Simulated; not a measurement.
# Effective band structure of BP with S on a P site, part 3 of 4

Aim: the bands of BP with S on a P site unfolded onto the small cell's zone, to see what the defect does to them.

DFT, PBEsol, plane-wave PAW, default files, scalar-relativistic.

So far, gap on the path (eV): step 2 (the host crystal) 1.13.

## 4. Effective bands

The supercell folds the bands of 12 small cells together. Projecting each state on the small cell's wave vectors undoes that and gives the initial-state part of what angle-resolved photoemission maps, without matrix elements.

Contents of input.yaml:

```yaml
crystal:
  lattice:
    - [-4.538, 0.0, 4.538]
    - [-4.538, 0.0, -4.538]
    - [-2.269, -6.807, 0.0]
  atoms:
    - { symbol: P, position: [0.4575004166, 0.2075690948, 0.1667804618] }
    - { symbol: P, position: [0.2924309052, 0.0424995834, 0.8332195382] }
    - { symbol: P, position: [0.1256893525, 0.8756760165, 0.4971556148] }
    - { symbol: P, position: [0.4573025372, 0.7089737309, 0.1670821784] }
    - { symbol: P, position: [0.2922438667, 0.5406556769, 0.8338829763] }
    - { symbol: P, position: [0.125018069, 0.374981931, 0.5] }
    - { symbol: P, position: [0.9593443231, 0.2077561333, 0.1661170237] }
    - { symbol: P, position: [0.7910262691, 0.0426974628, 0.8329178216] }
    - { symbol: S, position: [0.6249354155, 0.8750645845, 0.5], spin: 0.3 }
    - { symbol: P, position: [0.9591704726, 0.7090546238, 0.1667471105] }
    - { symbol: P, position: [0.7909453762, 0.5408295274, 0.8332528895] }
    - { symbol: P, position: [0.6243239835, 0.3743106475, 0.5028443852] }
    - { symbol: B, position: [0.3282326088, 0.832555039, 0.6689555857], spin: 0.3 }
    - { symbol: B, position: [0.1666074496, 0.6664593688, 0.3332071292] }
    - { symbol: B, position: [-0.001308199, 0.501308199, 0.0] }
    - { symbol: B, position: [0.3330618425, 0.3331739815, 0.6670067515] }
    - { symbol: B, position: [0.1668260185, 0.1669381575, 0.3329932485] }
    - { symbol: B, position: [0.0002947498, -0.0010363322, -0.0010502906] }
    - { symbol: B, position: [0.8371702434, 0.8328384315, 0.6685335936], spin: 0.3 }
    - { symbol: B, position: [0.6671615685, 0.6628297566, 0.3314664064], spin: 0.3 }
    - { symbol: B, position: [0.5010363322, 0.4997052502, 0.0010502906] }
    - { symbol: B, position: [0.8335406312, 0.3333925504, 0.6667928708] }
    - { symbol: B, position: [0.667444961, 0.1717673912, 0.3310444143], spin: 0.3 }
    - { symbol: B, position: [0.5000008061, -8.061e-07, 0.0] }
magnetization:
  spin_polarized: true
kpoints:
  mp_grid: { grid: [4, 4, 4] }
scf:
  occupations: { method: fermi_dirac, width: 0.02 }
  n_extra_bands: 18
hamiltonian:
  xc: pbesol
  pseudopotentials: { kind: paw }
output:
  forces: true
  stress: true
  dos:
    projected:
      site_lists:
        P: [0, 1, 2, 3, 4, 5, 6, 7, 9, 10, 11]
        S: [8]
        B: [12, 13, 14, 15, 16, 17, 18, 19, 20, 21, 22, 23]
    de: 0.05
    e_range: [-30, 12]
    method: { smearing: { sigma: 0.1, scheme: gaussian } }
  eigenstates:
    kpoints:
      - [0.0, 0.0, 0.0]
      - [-0.1, 0.1, 0.0]
      - [-0.2, 0.2, 0.0]
      - [-0.3, 0.3, 0.0]
      - [-0.4, 0.4, 0.0]
      - [-0.5, 0.5, 0.0]
      # [... 32 more points ...]
      - [-0.25, -0.25, -0.125]
      - [-0.125, -0.125, -0.0625]
    e_range: [-9.0, 7.0]
    unfold: { supercell_matrix: [[2, 0, -2], [0, -2, 0], [-1, 1, -2]] }
```

Command:

```sh
$ dft run input.yaml --threads 2 --pin off --max-ram 6144MiB --backend cpu --events-out ev --progress --plain --runs-dir out
```

Numbers of over 12 decimals in the logs are rounded to 6 here.

Log:

```text
[...]
Crystal: 24 atoms, lattice volume = 280.359 Å³
Basis set: ecut = 420 eV, 5475 PW (Γ), exchange–correlation on 90×90×96 points (8 copies of the dense FFT grid, shifted against one another)
Bands: 67, of which v1, the nominal top of the filled ones, is band 49 counted from 1 (48 counted from 0)
Symmetry: 2 space group operations
[...]
k-points: 24 of 64 (time reversal used)
[...]
Starting moments: Σ|m| = 1.5 μB on 5 of 24 sites
[...]
SCF iter   1: F=—  HF=-10875.468832 eV  |F-HF|=—  |Δ(HF+E_count)|=         —  Δρ=4.51e-2 (↑4.46e-2 ↓4.51e-2)  dr2=2.83e1  dr2_m=7.22e-2  M=0.129 μB ∫|m|=0.268 μB  β_m=0.30  ethr=3.10e-3  ⟨swp⟩=9.0  Hψ=17002  notcnv=0  defer=68
[...]
SCF iter  13: F=-10866.328402 eV  HF=-10866.328402 eV  |F-HF|=5.64e-11  |Δ(HF+E_count)|=   1.26e-9  Δρ=2.91e-7 (↑2.91e-7 ↓1.64e-7)  dr2=4.31e-10  dr2_m=8.63e-11  M=0.000 μB ∫|m|=0.000 μB  ethr=1.05e-11  ⟨swp⟩=3.0  Hψ=7382  notcnv=0
SCF 1 converged in 13 iterations: F = -10866.328402 eV  dr2 = 4.31e-10
[...]
NSCF: frozen V_eff on 40 k-points
SCF converged after 13 iterations
Magnetization: 0.0000 μB (48.5000 up, 48.5000 down)
Absolute magnetization: 0.0000 μB (∫|ρ↑−ρ↓|, with the PAW one-centre terms)
[...]
Per-site moments (μB) at R_I (Å): [(3.4366417548844907e-7, 0.807936), (3.4366417545116066e-7, 0.807936), (5.453994293442591e-7, 0.806628), (3.896064946830339e-7, 0.807886), (3.1869603260847186e-7, 0.809185), (1.9370690028924114e-7, 0.810295), (3.186960326238566e-7, 0.809185), (3.8960649470749226e-7, 0.807886), (2.2965788479532193e-6, 0.823039), (3.478459415471447e-7, 0.808013), (3.4784594153983784e-7, 0.808013), (5.4 [...]
Free energy (F): -10866.328402 eV
[...]
Internal energy: -10866.325651 eV  (E = F + TS)
E sigma→0 (E₀):  -10866.327026 eV
Entropy (-TS):   -0.002751 eV (-0.115 meV/atom)
Fermi energy:    10.704005 eV
[...]
--- Forces (eV/Å), atoms counted from 1 ---
  atom   1  P      0.00715850     0.01440562    -0.00254681
  atom   2  P     -0.00715850    -0.01440562    -0.00254681
  atom   3  P      0.00419219     0.01006764     0.00039531
  atom   4  P      0.00311719     0.00798611    -0.00742923
  atom   5  P      0.00650124    -0.00988378     0.00909872
  atom   6  P     -0.00000000     0.00000000    -0.00579291
  atom   7  P     -0.00650124     0.00988378     0.00909872
  atom   8  P     -0.00311719    -0.00798611    -0.00742923
  atom   9  S      0.00000000    -0.00000000    -0.00049636
  atom  10  P     -0.00604431    -0.00243772     0.00488377
  atom  11  P      0.00604431     0.00243772     0.00488377
  atom  12  P     -0.00419219    -0.01006764     0.00039531
  atom  13  B     -0.00510491     0.00551473    -0.00803008
  atom  14  B      0.00438290    -0.00464460     0.00731353
  atom  15  B      0.00000000    -0.00000000     0.00270212
  atom  16  B      0.00649192     0.00769385    -0.00505532
  atom  17  B     -0.00649192    -0.00769385    -0.00505532
  atom  18  B      0.00169971     0.00995905    -0.00521478
  atom  19  B     -0.00365780    -0.00337766     0.00513242
  atom  20  B      0.00365780     0.00337766     0.00513242
  atom  21  B     -0.00169971    -0.00995905    -0.00521478
  atom  22  B     -0.00438290     0.00464460     0.00731353
  atom  23  B      0.00510491    -0.00551473    -0.00803008
  atom  24  B      0.00000000    -0.00000000     0.00649048
  max |Σ_I F_I| component: 1.62e-6 eV/Å
--- Stress (GPa, compression-positive) ---
       -1.894681      -0.047140       0.000000
       -0.047140      -2.973746      -0.000000
        0.000000      -0.000000      -2.075638
  P = ⅓ Tr σ = -2.3147 GPa (-23.147 kbar)
--- Band table (eV; the first three rows and the last of 48) ---
  k-point 0 ↑: bands = [... 45 lower, 9.1016, 9.1234, 9.1272, 10.2661, 10.3864, 10.4202, 10.6849, 12.0040, ... 14 higher]
  k-point 1 ↑: bands = [... 45 lower, 8.5074, 8.5089, 8.5318, 10.2344, 10.6816, 11.1262, 11.1478, 11.1835, ... 14 higher]
  k-point 2 ↑: bands = [... 45 lower, 7.4746, 7.5361, 7.5415, 10.3560, 10.3928, 10.4190, 10.7931, 11.3312, ... 14 higher]
  k-point 23 ↓: bands = [... 45 lower, 7.3738, 7.4249, 7.4265, 11.5923, 11.6503, 12.6267, 12.9512, 13.0167, ... 14 higher]
```

Elapsed: 3.7 min, on 2 threads of Arm Neoverse V1, shared host; peak memory 1 GiB; 7.4 min of CPU time.

Numbers from this step:

| Item | Value |
| --- | --- |
| pressure | -2.315 GPa |
| zero of energy | Fermi level |
| share of occupied states in no projected shell | 0.0079 of the occupied states in the window |
| DOS at the Fermi level | 2.993 states/eV/cell |

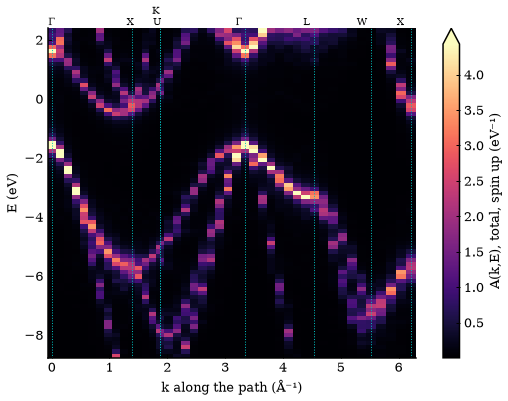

A(k,E), total, spin up over k along the path and E. Zero: Fermi level.

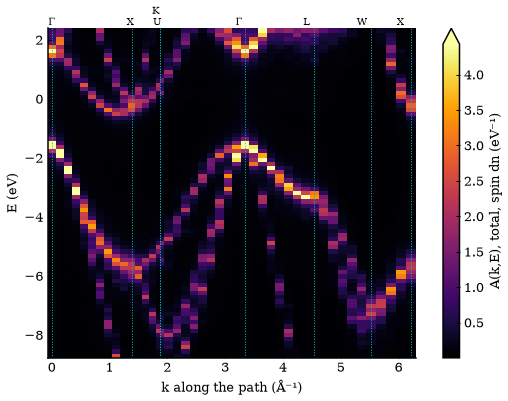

A(k,E), total, spin dn over k along the path and E. Zero: Fermi level.

Peaks of A(k,E) at the labelled points: for each region the eleven nearest the zero at most, each over 6 % of that point's highest, less those above the energy where the solved bands run out; weight and spread sum the levels within three half widths or 0.3 eV, so near peaks share levels. Peaks of the spectral function:

```
point  weight on  E (eV)  A (1/eV)  weight near the peak  rms spread of levels (eV)
    Γ      total   -1.58     18.29                 5.834                      0.011
    Γ      total    1.62     12.92                 4.902                      0.055
    Γ      total    2.12     1.984                 0.765                      0.112
    Γ      total    2.22     1.921                  0.78                      0.116
    X      total   -6.04     2.984                 2.137                      0.123
    X      total    -5.8     5.455                 3.511                      0.195
    X      total   -5.54     4.974                 3.124                      0.174
    X      total   -0.28     7.284                 3.856                       0.15
    X      total   -0.02     5.331                  3.37                       0.13
    U      total   -8.42     0.724                 0.278                        0.1
    U      total   -8.22     0.782                  0.33                       0.17
    U      total   -7.82     5.112                 1.633                      0.028
    U      total   -5.06     4.872                 1.637                      0.047
    U      total    0.42     5.679                  1.78                          0
    U      total    1.04     0.436                 0.102                      0.069
    K      total   -8.48     0.651                 0.299                      0.123
    K      total   -8.24     0.959                 0.299                      0.123
    K      total   -7.92     4.329                 1.334                          0
    K      total    -7.4     1.023                 0.341                      0.096
    K      total   -5.46     2.226                 0.765                       0.05
    K      total   -4.88     3.079                 1.132                      0.084
    K      total    0.24     3.187                 0.954                          0
    K      total    0.64     2.872                 0.935                      0.063
    K      total    1.14     0.381                 0.135                      0.165
    L      total   -3.74      2.14                 0.508                      0.002
    L      total   -3.26     7.994                 3.366                      0.073
    L      total     1.3     0.871                  0.34                      0.126
    L      total     1.6     0.671                 0.149                      0.046
    L      total    1.94     1.509                 0.568                      0.127
    L      total     2.3     3.227                 1.329                      0.082
    W      total   -8.28     0.493                  0.14                      0.063
    W      total   -7.66     1.705                 0.483                      0.094
    W      total    -7.3      4.85                 2.878                      0.145
    W      total   -7.02     4.516                 2.261                      0.144
    W      total   -6.32     0.504                 0.114                      0.073
```

The DOS has structure finer than the step of the table below, so its rows give means over 1 eV, whole bins alone (the curve runs from -19.5 to 2.42 eV). Peaks (eV: height): total -9.4: 12.2, -5.4: 15.2, -4.7: 13.4, -3.8: 11.8; P 3p -9.4: 5.46, -5.4: 7.15, -4.7: 6.41, -3.8: 5.55; B 2p -5.4: 6.35, -4.7: 5.93, -3.8: 5.48, -3.4: 5.24; B 2s -16.0: 1.58, -15.4: 1.52, -9.4: 3.25, 1.2: 1.47; P 3s -15.4: 2.26, -13.2: 3.77, -12.8: 3.56, -12.3: 4.03.

Table of DOS by E, zero at the Fermi level; means over each step; values in states/eV/cell:

```
E (eV)   total    P 3p    B 2p    B 2s     P 3s     S 3p     S 3s
   -18    1.06  0.0548   0.181   0.229    0.102   3.4e-4    0.491
   -17   0.939  0.0579   0.186   0.168   0.0566   2.2e-4    0.467
   -16    2.06   0.171   0.359   0.602    0.792   0.0210    0.106
   -15    3.99   0.452   0.903   0.953     1.52   0.0495   0.0940
   -14    5.69   0.608    1.45    1.14     2.35   0.0665   0.0552
   -13    6.77   0.570    1.97    1.00     3.09   0.0783   0.0389
   -12    3.49   0.145    1.25   0.226     1.83   0.0155   0.0121
   -11   0.363   0.150  0.0890  0.0642  0.00736   0.0488   2.7e-4
   -10    7.53    3.07    1.29    1.90    0.312    0.878   0.0176
    -9    6.96    3.02    1.34    1.60    0.565    0.361   0.0302
    -8    5.85    2.36    1.76   0.696    0.441    0.540   0.0229
    -7    8.76    3.89    3.16   0.682    0.398    0.546   0.0276
    -6    11.0    5.01    4.45   0.607    0.314    0.543   0.0193
    -5    12.3    5.81    5.30   0.463    0.264    0.312   0.0167
    -4    10.6    5.03    4.89   0.243    0.131    0.229  0.00806
    -3    6.74    3.13    3.24   0.114   0.0607   0.0985  0.00506
    -2    1.86   0.805   0.952  0.0169  0.00735   0.0383   9.7e-4
    -1  0.0695  0.0162  0.0260  0.0115  0.00574  0.00145  0.00201
     0    3.03   0.551   0.882   0.646    0.280   0.0945   0.0944
     1    6.90    1.35    2.24    1.03    0.613    0.259    0.137
```

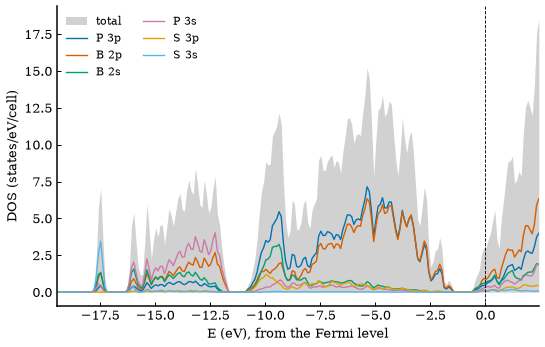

DOS against E.

This run's widths, added to any smearing of the DOS itself: Gaussian 0.6 eV, Lorentzian 0.2 eV plus 0.05 an eV of depth. Intensity against binding energy, zero at the Fermi level; values in % of the maximum within 13 eV:

```
binding energy (eV)  21.2 eV  40.8 eV  1486.7 eV  5414.7 eV
                  0     8.10     10.4       8.94       7.16
                  2     23.5     22.5       10.8       4.53
                  4     90.9     88.8       47.0       20.3
                  6     89.8     92.0       59.3       30.1
                  8     48.2     55.8       48.1       29.9
                 10     43.2     59.1       52.2       30.8
                 12        -     35.8       64.2       64.3
                 14        -     51.2       86.5       85.2
                 16        -     23.9       41.6       41.1
                 18        -     10.0       23.4       24.6
```

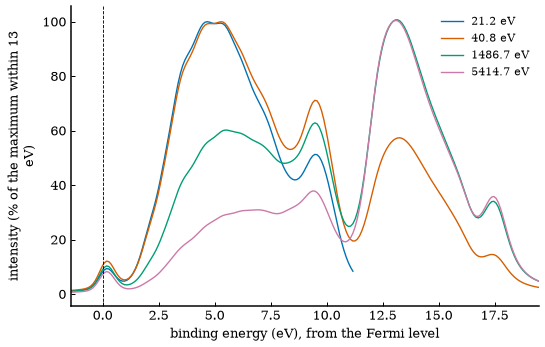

Intensity against binding energy.

Maxima picked by a test of local sharpness, so broad peaks and shoulders can be missing; peaks within 0.45 eV of a curve's cut are left out. Valence peaks, by row:

```
photon energy (eV)  binding energy (eV)  height (% of the maximum within 13 eV)  main shell  its share (%)
              21.2                  9.5                                   51.34        B 2p           39.4
              21.2                 4.65                                     100        B 2p          74.29
              21.2                  0.2                                   9.389        B 2p          63.95
              40.8                 17.4                                   14.56        B 2s          34.25
              40.8                13.25                                   57.39        B 2p          34.48
              40.8                  9.5                                   71.21        B 2s          42.79
              40.8                  5.3                                     100        B 2p          59.78
              40.8                  0.2                                   12.15        B 2p          41.47
              1487                17.45                                   34.11        S 3s          66.89
              1487                13.15                                   100.7        P 3s          86.45
              1487                  9.5                                   62.87        P 3p           37.6
              1487                  5.5                                   60.23        P 3p          65.22
              1487                  0.2                                   10.37        P 3s          38.12
              5415                17.45                                   35.87        S 3s          71.57
              5415                 13.1                                   100.5        P 3s          92.83
              5415                  9.4                                   37.89        P 3s          53.48
              5415                  0.2                                   8.281        P 3s          51.02
```

Shapes are the site's partial DOS without matrix elements, which overweights lines from ligand s bands. Table of intensity by emission energy less the core level's binding energy, zero at the Fermi level; read off at these points; 7 of 14 lines; values in % of the unpolarised maximum:

```
emission energy less the core level's binding energy (eV)  P K-beta  P K-beta, E along x  P K-beta, E along y  P K-beta, E along z  P L2,3  S K-beta  S K-beta, E along x
                                                    -19.0      1.14                 1.13                 1.14                 1.13    2.27      1.23                 1.23
                                                    -18.0      2.00                 2.00                 2.01                 2.00    5.45      1.71                 1.72
                                                    -17.0      2.89                 2.89                 2.88                 2.89    9.37      2.73                 2.73
                                                    -16.0      5.09                 5.09                 5.09                 5.09    32.3      5.59                 5.62
                                                    -15.0      8.48                 8.49                 8.48                 8.47    52.9      9.21                 9.32
                                                    -14.0      11.1                 11.1                 11.1                 11.1    79.7      12.5                 12.4
                                                    -13.0      11.3                 11.3                 11.3                 11.3    99.8      14.3                 14.4
                                                    -12.0      9.21                 9.21                 9.20                 9.22    64.1      14.5                 14.6
                                                    -11.0      15.5                 15.4                 15.5                 15.4    12.0      32.9                 33.2
                                                    -10.0      47.0                 47.0                 47.2                 47.0    15.0      96.5                 95.7
                                                     -9.5      58.2                 58.3                 58.1                 58.3    21.3      93.2                 93.9
                                                     -9.0      52.5                 52.4                 52.6                 52.5    20.1      74.5                 74.5
                                                     -8.0      51.6                 51.4                 52.1                 51.3    17.2      82.4                 83.1
                                                     -7.0      72.0                 72.1                 71.6                 72.2    16.3      88.5                 86.4
                                                     -6.0      89.9                 90.3                 89.4                 89.9    13.5      81.9                 80.8
                                                     -5.3      99.9                 99.6                  101                 99.2    11.8      65.3                 66.7
                                                     -5.0      99.3                 99.2                 99.6                 99.1    9.88      56.5                 57.3
                                                     -4.8      99.8                 99.6                 99.8                 99.9    9.65      52.6                 53.6
                                                     -4.7      99.9                 99.8                100.0                 99.9    9.28      51.0                 52.2
                                                     -4.0      89.0                 88.6                 89.0                 89.4    5.79      39.3                 38.7
                                                     -3.0      58.4                 59.1                 57.2                 58.9    3.16      22.0                 21.7
                                                     -2.0      24.1                 24.0                 24.4                 23.9   0.900      11.3                 10.8
                                                     -1.0      7.01                 6.98                 7.02                 7.00   0.508      4.68                 4.42
                                                      0.0      5.92                 5.78                 6.19                 5.40    5.50      5.86                 5.00
                                                      1.0      2.39                 2.38                 2.41                 2.35   0.310      1.99                 1.90
```

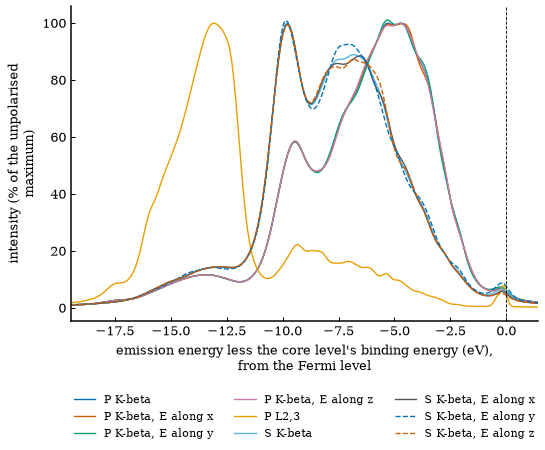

Intensity against emission energy less the core level's binding energy.

Sums over each group's atoms; left-over states aren't shared out by site. Site centres, by row:

```
group  element  shell  occupied states  centre of occupied part (eV)  centre up to the window's top (eV)
    P        P     3s            12.33                        -12.33                              -10.38
    P        P     3p             34.5                        -6.532                              -5.613
    S        S     3s            1.454                        -15.41                              -12.77
    S        S     3p            3.855                        -7.796                              -6.298
    B        B     2s            10.93                        -10.47                              -8.052
    B        B     2p            33.06                        -7.063                              -5.528
```

[end of part 3 of 4]

[Logs are printed without paths, hosts, clocks, repeated set-up lines and the standing remarks that a program may print on its own settings, such as how far it seeks lower states.]

[Hosts, paths, dates, database ids (printed as entryN), source tags and the programs' standing remarks are cut or masked in the printed files.]

[Maps of the electrostatic potential energy from the program leave out the sawtooth potential of an applied field or a dipole correction, so their vacuum need not be flat; work functions include it.]
